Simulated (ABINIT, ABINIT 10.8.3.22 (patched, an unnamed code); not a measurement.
# BaLiF3 (Pm-3m): changed settings of a GW run in ABINIT

A base run on BaLiF3 (Pm-3m), then changed inputs.

Main program and level: ABINIT 10.8.3.22 (patched build); LDA and many-body steps on it, plane waves.

**1. The structure**

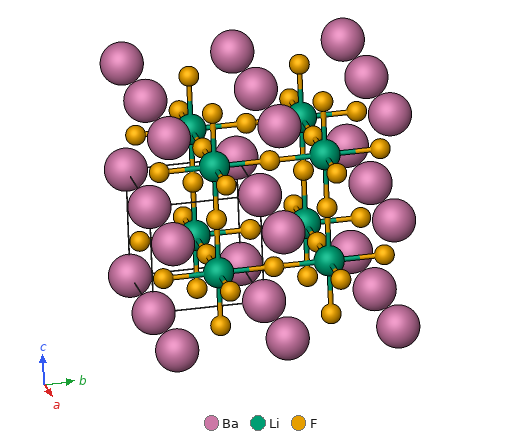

Start, viewed slightly off an axis; barium pink, lithium teal, fluorine orange. 2×2×2 cells are drawn. Some periodic images of atoms are drawn too.

The cell and positions are those that the Materials Project relaxed with its own functionals (PBE, PBE+U or r2SCAN), kept fixed. Spin-orbit coupling is left out unless a step names it.

**2. Screening, 2×2×2 mesh, 59 bands, screening to 114.3 eV**

This step: ABINIT 10.8.3.22 (patched build); RPA screening on LDA, plane waves, norm-conserving pseudopotentials.

The RPA dielectric matrix is built and inverted for each q.

The input, run.abi:

```
acell 3*1.0 Angstrom
rprim 
  3.988581640000 0.000000000000 0.000000000000
  0.000000000000 3.988581640000 0.000000000000
  0.000000000000 0.000000000000 3.988581640000
ntypat 3
znucl 56 3 9
natom 5
typat 1 2 3 3 3
xred 
  0.000000000000 0.000000000000 0.000000000000
  0.500000000000 0.500000000000 0.500000000000
  0.000000000000 0.500000000000 0.500000000000
  0.500000000000 0.500000000000 0.000000000000
  0.500000000000 0.000000000000 0.500000000000
pp_dirpath "pseudos"
pseudos "Ba.upf, Li.upf, F.upf"
ecut 36
ngkpt 2 2 2
nshiftk 1
shiftk 0 0 0
kptopt 1
chksymbreak 0
istwfk *1
occopt 1
irdwfk 1
optdriver 3
nband 59
ecuteps 4.2
inclvkb 2
awtr 1
symchi 1
indata_prefix "in"
outdata_prefix "out"
tmpdata_prefix "tmp"
```

On the command line:

```sh
abinit run.abi > log
```

The log of the run:

```text
.Version 10.8.3.22 of ABINIT. v10.8.2 released Aug 2026.

 Symmetries : space group Pm -3 m (#221); Bravais cP (primitive cubic)
[... echo of the input left out ...]
== DATASET  1 ==================================================================
-   mpi_nproc: 1, omp_nthreads: -1 (-1 if OMP is not activated)

--- !DatasetInfo
iteration_state: {dtset: 1, }
dimensions: {natom: 5, nkpt: 4, mband: 59, nsppol: 1, nspinor: 1, nspden: 1, mpw: 4468, }
cutoff_energies: {ecut:  36.0, pawecutdg:  -1.0, }
electrons: {nelect:   3.40000000E+01, charge:   0.00000000E+00, occopt:   1.00000000E+00, tsmear:   1.00000000E-02, }

 SCREENING: Calculation of the susceptibility and dielectric matrices

 Based on a program developped by R.W. Godby, V. Olevano, G. Onida, and L. Reining.
 Incorporated in ABINIT by V. Olevano, G.-M. Rignanese, and M. Torrent.
.Using double precision arithmetic ; gwpc =  8

[... cell and pseudopotentials left out ...]
--------------------------------------------------------------------------------

 ==== K-mesh for the wavefunctions ====
 Number of points in the irreducible wedge :     4
[... list of points left out ...]
 Together with 48 symmetry operations and time-reversal symmetry
 yields     8 points in the full Brillouin Zone.

 ==== Q-mesh for the screening function ====
 Number of points in the irreducible wedge :     4
[... list of points left out ...]
 Together with 48 symmetry operations and time-reversal symmetry
 yields     8 points in the full Brillouin Zone.

 setmesh: FFT mesh size selected  =    27x   27x   27
          total number of points  =        19683

 vcoul_init : cutoff-mode = AUXILIARY_FUNCTION
 q-points for optical limit:   1
     1)      0.000010    0.000020    0.000030

- screening: taking advantage of time-reversal symmetry
- Maximum band index for partially occupied states nbvw = 17
- Remaining bands to be divided among processors   nbcw = 42
- Number of bands treated by each node ~42

 Number of electrons calculated from density =   34.0000; Expected =   34.0000
 average of density, n =  0.079401
 r_s =    1.4433
 omega_plasma =   27.1812 [eV]

 calculating chi0 at frequencies [eV] :
  1    0.000000E+00    0.000000E+00
  2    0.000000E+00    2.718123E+01

--------------------------------------------------------------------------------
  q-point number  1        q = ( 0.000000, 0.000000, 0.000000) [r.l.u.]
--------------------------------------------------------------------------------
[... chi0 elements left out ...]
 For q-point:  0.000010 0.000020 0.000030
  dielectric constant =   2.6748
  dielectric constant without local fields =   2.8891

  Average fulfillment of the sum rule on Im[epsilon] for q-point    1 :     39.31  [%]
[... wings left out ...]
  q-point number  2        q = ( 0.500000, 0.000000, 0.000000) [r.l.u.]
--------------------------------------------------------------------------------
[... chi0 elements left out ...]
  Average fulfillment of the sum rule on Im[epsilon] for q-point    2 :     49.35  [%]

 [... 2 further q-points ...]
```

It took 23 s on 1 MPI rank of Arm Neoverse V1, shared host; peak memory 0.19 GiB.

Numbers from this step:

```
ε∞ with local fields, on this mesh, along the program's q direction : 2.675
the same without local fields                                       : 2.889
plasma frequency                                                    : 27.18 eV
plane waves in the screening matrix                                 : 179
```

Local fields lower ε∞ by 7 %. On a Γ-centred mesh this coarse the value itself is usually too large, while a short band sum pulls it down.

**3. Base**

The self-energy is evaluated for the states that the input lists, and the levels follow from it, in one-shot runs by the linearised quasiparticle equation.

This step: G0W0 on LDA, plane waves, norm-conserving pseudopotentials.

run.abi, as its differences from that of step 2:

```diff
@@ -26,8 +26,15 @@
 irdwfk 1
-optdriver 3
+optdriver 4
 nband 59
+gwcalctyp 0
+ecutsigx 36
+symsigma 1
+nkptgw 1
+kptgw 
+  0.0000000000 0.0000000000 0.0000000000
+bdgw 
+  15 19
 ecuteps 4.2
-inclvkb 2
-awtr 1
-symchi 1
+irdscr 1
+ppmodel 1
 indata_prefix "in"
```

On the command line:

```sh
abinit run.abi > log
```

The log of the run:

```text
.Version 10.8.3.22 of ABINIT. v10.8.2 released Aug 2026.

 Symmetries : space group Pm -3 m (#221); Bravais cP (primitive cubic)
[... echo of the input left out ...]
== DATASET  1 ==================================================================
-   mpi_nproc: 1, omp_nthreads: -1 (-1 if OMP is not activated)

--- !DatasetInfo
iteration_state: {dtset: 1, }
dimensions: {natom: 5, nkpt: 4, mband: 59, nsppol: 1, nspinor: 1, nspden: 1, mpw: 4468, }
cutoff_energies: {ecut:  36.0, pawecutdg:  -1.0, }
electrons: {nelect:   3.40000000E+01, charge:   0.00000000E+00, occopt:   1.00000000E+00, tsmear:   1.00000000E-02, }

 SIGMA: Calculation of the GW corrections

 Based on a program developped by R.W. Godby, V. Olevano, G. Onida, and L. Reining.
 Incorporated in ABINIT by V. Olevano, G.-M. Rignanese, and M. Torrent.
.Using double precision arithmetic ; gwpc =  8

[... cell and pseudopotentials left out ...]
--------------------------------------------------------------------------------

 ==== K-mesh for the wavefunctions ====
 Number of points in the irreducible wedge :     4
[... list of points left out ...]
 Together with 48 symmetry operations and time-reversal symmetry
 yields     8 points in the full Brillouin Zone.

 ==== Q-mesh for screening function ====
 Number of points in the irreducible wedge :     4
[... list of points left out ...]
 Together with 48 symmetry operations and time-reversal symmetry
 yields     8 points in the full Brillouin Zone.

 vcoul_init : cutoff-mode = AUXILIARY_FUNCTION
 q-points for optical limit:   1
     1)      0.000010    0.000020    0.000030
 setmesh: FFT mesh size selected  =    45x   45x   45
          total number of points  =        91125

 Number of electrons calculated from density =   34.0000; Expected =   34.0000
 average of density, n =  0.079401
 r_s =    1.4433
 omega_plasma =   27.1812 [eV]

 === KS Band Gaps ===
  >>>> For spin  1
   Minimum direct gap =   6.5504 [eV], located at k-point      :   0.0000  0.0000  0.0000
   Fundamental gap    =   6.5504 [eV], Top of valence bands at :   0.0000  0.0000  0.0000
                                       Bottom of conduction at :   0.0000  0.0000  0.0000
 SIGMA fundamental parameters:
 PLASMON POLE MODEL  1
 number of plane-waves for SigmaX                 4385
 number of plane-waves for SigmaC and W            179
 number of plane-waves for wavefunctions          4385
 number of bands                                    59
 number of independent spin polarizations            1
 number of spinorial components                      1
 number of k-points in IBZ                           4
 number of q-points in IBZ                           4
 number of symmetry operations                      48
 number of k-points in BZ                            8
 number of q-points in BZ                            8
 number of frequencies for dSigma/dE                 9
 frequency step for dSigma/dE [eV]                0.25
 number of omega for Sigma on real axis              0
 max omega for Sigma on real axis  [eV]           0.00
 zcut for avoiding poles [eV]                     0.10

 EPSILON^-1 parameters (SCR file):
 dimension of the eps^-1 matrix on file            179
 dimension of the eps^-1 matrix used               179
 number of plane-waves for wavefunctions          4385
 number of bands                                    59
 number of q-points in IBZ                           4
 number of frequencies                               2
 number of real frequencies                          1
 number of imag frequencies                          1

 matrix elements of self-energy operator (all in [eV])

 Perturbative Calculation

--- !SelfEnergy_ee
iteration_state: {dtset: 1, }
kpoint     : [   0.000,    0.000,    0.000, ]
spin       : 1
KS_gap     :    6.550
QP_gap     :    9.999
Delta_QP_KS:    3.448
data: !SigmaeeData |
     Band     E0 <VxcDFT>   SigX SigC(E0)      Z dSigC/dE  Sig(E)    E-E0       E
       15   1.789 -22.500 -29.824   5.468   0.805  -0.242 -23.995  -1.495   0.295
       16   1.789 -22.500 -29.824   5.468   0.805  -0.242 -23.995  -1.495   0.295
       17   1.789 -22.500 -29.824   5.468   0.805  -0.242 -23.995  -1.495   0.295
       18   8.340 -10.222  -4.967  -3.034   0.879  -0.137  -8.269   1.954  10.293
       19   8.340 -10.222  -4.967  -3.034   0.879  -0.137  -8.269   1.954  10.293

== END DATASET(S) ==============================================================
================================================================================

 -outvars: echo values of variables after computation  --------
           etotal      0.0000000000E+00
            nband          59
             nkpt           4
          spgroup         221
 [... the other variables as echoed above ...]

 Calculation completed.
```

The job ended after 6.6 s (1 MPI rank; peak memory 0.22 GiB).

Numbers from this step:

- G0W0 gap on the points computed: 9.998 eV
- starting gap on the mesh: 6.550 eV
- k of the valence top: 0, 0, 0
- k of the conduction bottom: 0, 0, 0
- Z at the valence top: 0.805
- Z at the conduction bottom: 0.879
- least direct G0W0 gap on the computed points: 9.998 eV

The gap on the mesh goes from 6.55 eV to 10.00 eV, a correction of +3.45 eV.

**4. Broadening of the poles**

run.abi, as its differences from that of step 3:

```diff
@@ -39,2 +39,3 @@
 ppmodel 1
+zcut 1.0 eV
 indata_prefix "in"
```

On the command line:

```sh
abinit run.abi > log
```

The log of the run:

```text
.Version 10.8.3.22 of ABINIT. v10.8.2 released Aug 2026.

 Symmetries : space group Pm -3 m (#221); Bravais cP (primitive cubic)
[... echo of the input left out ...]
== DATASET  1 ==================================================================
-   mpi_nproc: 1, omp_nthreads: -1 (-1 if OMP is not activated)

--- !DatasetInfo
iteration_state: {dtset: 1, }
dimensions: {natom: 5, nkpt: 4, mband: 59, nsppol: 1, nspinor: 1, nspden: 1, mpw: 4468, }
cutoff_energies: {ecut:  36.0, pawecutdg:  -1.0, }
electrons: {nelect:   3.40000000E+01, charge:   0.00000000E+00, occopt:   1.00000000E+00, tsmear:   1.00000000E-02, }

 SIGMA: Calculation of the GW corrections

 Based on a program developped by R.W. Godby, V. Olevano, G. Onida, and L. Reining.
 Incorporated in ABINIT by V. Olevano, G.-M. Rignanese, and M. Torrent.
.Using double precision arithmetic ; gwpc =  8

[... cell and pseudopotentials left out ...]
--------------------------------------------------------------------------------

 ==== K-mesh for the wavefunctions ====
 Number of points in the irreducible wedge :     4
[... list of points left out ...]
 Together with 48 symmetry operations and time-reversal symmetry
 yields     8 points in the full Brillouin Zone.

 ==== Q-mesh for screening function ====
 Number of points in the irreducible wedge :     4
[... list of points left out ...]
 Together with 48 symmetry operations and time-reversal symmetry
 yields     8 points in the full Brillouin Zone.

 vcoul_init : cutoff-mode = AUXILIARY_FUNCTION
 q-points for optical limit:   1
     1)      0.000010    0.000020    0.000030
 setmesh: FFT mesh size selected  =    45x   45x   45
          total number of points  =        91125

 Number of electrons calculated from density =   34.0000; Expected =   34.0000
[...]
number of q-points in IBZ                           4
 number of symmetry operations                      48
 number of k-points in BZ                            8
 number of q-points in BZ                            8
 number of frequencies for dSigma/dE                 9
 frequency step for dSigma/dE [eV]                0.25
 number of omega for Sigma on real axis              0
 max omega for Sigma on real axis  [eV]           0.00
 zcut for avoiding poles [eV]                     1.00

 EPSILON^-1 parameters (SCR file):
 dimension of the eps^-1 matrix on file            179
 dimension of the eps^-1 matrix used               179
 number of plane-waves for wavefunctions          4385
 number of bands                                    59
 number of q-points in IBZ                           4
 number of frequencies                               2
 number of real frequencies                          1
 number of imag frequencies                          1

 matrix elements of self-energy operator (all in [eV])

 Perturbative Calculation

--- !SelfEnergy_ee
iteration_state: {dtset: 1, }
kpoint     : [   0.000,    0.000,    0.000, ]
spin       : 1
KS_gap     :    6.550
QP_gap     :    9.999
Delta_QP_KS:    3.448
data: !SigmaeeData |
     Band     E0 <VxcDFT>   SigX SigC(E0)      Z dSigC/dE  Sig(E)    E-E0       E
       15   1.789 -22.500 -29.824   5.468   0.805  -0.242 -23.995  -1.495   0.295
       16   1.789 -22.500 -29.824   5.468   0.805  -0.242 -23.995  -1.495   0.295
       17   1.789 -22.500 -29.824   5.468   0.805  -0.242 -23.995  -1.495   0.295
       18   8.340 -10.222  -4.967  -3.034   0.879  -0.137  -8.269   1.954  10.293
       19   8.340 -10.222  -4.967  -3.034   0.879  -0.137  -8.269   1.954  10.293

== END DATASET(S) ==============================================================
================================================================================

 -outvars: echo values of variables after computation  --------
           etotal      0.0000000000E+00
            nband          59
             nkpt           4
          spgroup         221
 [... the other variables as echoed above ...]

 Calculation completed.
```

Elapsed: 6.3 s, on 1 MPI rank; peak memory 0.22 GiB.

This step gave:

* G0W0 gap on the points computed: 9.998 eV
* starting gap on the mesh: 6.550 eV
* k of the valence top: 0, 0, 0
* k of the conduction bottom: 0, 0, 0
* Z at the valence top: 0.805
* Z at the conduction bottom: 0.879
* least direct G0W0 gap on the computed points: 9.998 eV

Against G0W0 in ABINIT (2×2×2 mesh, 59 bands, screening to 114.3 eV, Godby-Needs plasmon pole), the gap moves by +0.000 eV.

**5. A keyword of another program**

run.abi, as its differences from that of step 4:

```diff
@@ -39,3 +39,3 @@
 ppmodel 1
-zcut 1.0 eV
+ecut_chi 100
 indata_prefix "in"
```

On the command line:

```sh
abinit run.abi > log
```

The log of the run:

```text
.Version 10.8.3.22 of ABINIT. v10.8.2 released Aug 2026.

 Symmetries : space group Pm -3 m (#221); Bravais cP (primitive cubic)
================================================================================
 Values of the parameters that define the memory need of the present run
     intxc =       0    ionmov =       0      iscf =       7    lmnmax =       6
     lnmax =       6     mgfft =      45  mpssoang =       3    mqgrid =    3001
     natom =       5  nloc_mem =       1    nspden =       1   nspinor =       1
    nsppol =       1      nsym =      48    n1xccc =    2501    ntypat =       3
    occopt =       1   xclevel =       1
-    mband =          59        mffmem =           1         mkmem =           4
       mpw =        4468          nfft =       91125          nkpt =           4
================================================================================
  Rough estimation (10% accuracy) of disk space for files :
================================================================================

--------------------------------------------------------------------------------
------------- Echo of variables that govern the present computation ------------
--------------------------------------------------------------------------------
 -outvars: echo values of preprocessed input variables --------
            acell      1.8897261259E+00  1.8897261259E+00  1.8897261259E+00 Bohr

             bdgw          15      19
      chksymbreak           0
             ecut      3.60000000E+01 Hartree
          ecuteps      4.20000000E+00 Hartree
         ecutsigx      3.60000000E+01 Hartree
          ecutwfn      3.60000000E+01 Hartree
-          fftalg         112
           irdscr           1
           irdwfk           1

              ixc       -1012
[...]
kptrlen      1.50746539E+01
P           mkmem           4
            natom           5
            nband          59
            ngfft          45      45      45
             nkpt           4
           nkptgw           1
           npweps         179
          npwsigx        4385
           npwwfn        4385
             nsym          48
           ntypat           3
              occ      2.000000  2.000000  2.000000  2.000000  2.000000  2.000000
                       2.000000  2.000000  2.000000  2.000000  2.000000  2.000000
                       2.000000  2.000000  2.000000  2.000000  2.000000  0.000000
                       0.000000  0.000000  0.000000  0.000000  0.000000  0.000000
[...]
0.000000  0.000000  0.000000  0.000000  0.000000  0.000000
                       0.000000  0.000000  0.000000  0.000000  0.000000  0.000000
                       0.000000  0.000000  0.000000  0.000000  0.000000
        optdriver           4
            rprim      3.9885816400E+00  0.0000000000E+00  0.0000000000E+00
[...]
spgroup         221

             xred      0.0000000000E+00  0.0000000000E+00  0.0000000000E+00
[...]
5.0000000000E-01  5.0000000000E-01  0.0000000000E+00
                       5.0000000000E-01  0.0000000000E+00  5.0000000000E-01
            znucl       56.00000    3.00000    9.00000

================================================================================

 chkinp: Checking input parameters for consistency.

--- !ERROR
message: |
    Found token: `ECUT_CHI` in the input file.
    This name is not one of the registered input variable names (see
    Action: check your input file. Perhaps you mistyped the input variable,
    or specified "img", although this was not permitted for this input variable.

--- from the log ---
Found token: `ECUT_CHI` in the input file.
    This name is not one of the registered input variable names (see
    Action: check your input file. Perhaps you mistyped the input variable,
    or specified "img", although this was not permitted for this input variable.
```

Run time: 0.31 s. Hardware: 1 MPI rank; peak memory 0.05 GiB.

The run stopped with an error after 0.31 s.

The program's words: Found token: `ECUT_CHI` in the input file. This name is not one of the registered input variable names (see Action: check your input file. Perhaps you mistyped the input variable, or specified "img", although this was not permitted for this input variable.

The fault put into this input: a keyword of another program.

**6. Side by side**

Times are wall times on 1 MPI rank of Arm Neoverse V1, shared host, good to a factor of about two. A run's time includes the screening step that it read.

```tsv
run	mesh	bands	screening cutoff (eV)	DFT gap (eV)	gap on the mesh (eV)	direct (eV)	ε∞ used	time
base	2×2×2	59	114.3	6.550	9.998	9.998	2.67	29 s
broadening of the poles	2×2×2	59	114.3	6.550	9.998	9.998	2.67	29 s
```

**7. Outcome**

```json
{
 "base": "9.998 eV",
 "broadening of the poles": "9.998 eV",
 "known limits": "not at the basis limit; no spin-orbit coupling; coarse k mesh"
}
```

In words: Broadening of the poles: no change against base (keys changed: zcut). Bands and cutoff are finite, so the gap is not at the basis limit. The miss can reach some tenths of an eV and take either sign; the mesh is an error of its own. In the G0W0 runs levels were corrected at 1 k point alone, so a gap called «on the mesh» is the least over those, and an edge elsewhere would be missed. The 2×2×2 mesh is coarse for this cell, which bears on the long-range parts of exchange and screening. This is the ideal cubic cell; many perovskites, halides above all, are cubic only on average, and local tilts or off-centring can widen the gap. The many-body steps are scalar-relativistic: spin-orbit coupling is not in them.

[Paths, hosts, dates, memory and timing lines, banners, echoed tables and standing remarks are left out of the program output.]

[Logs are printed without paths, hosts, clocks, repeated set-up lines and the standing remarks that a program may print on its own settings, such as how far it seeks lower states.]

[Runs of the session that timed out or met a known fault of the program may be left out.]

[Hosts, paths, dates, database ids (printed as entryN), source tags and the programs' standing remarks are cut or masked in the printed files.]

[G0W0 gaps are taken among the corrected bands and points alone; a level outside them can change the order at an edge.]

[Where the unnamed code stands beside ABINIT at settings called matched, ABINIT's density can come from a denser mesh and the files from another edition; pairs whose starting gaps differed by over 0.03 eV were left out, so agreement reads better than it is.]
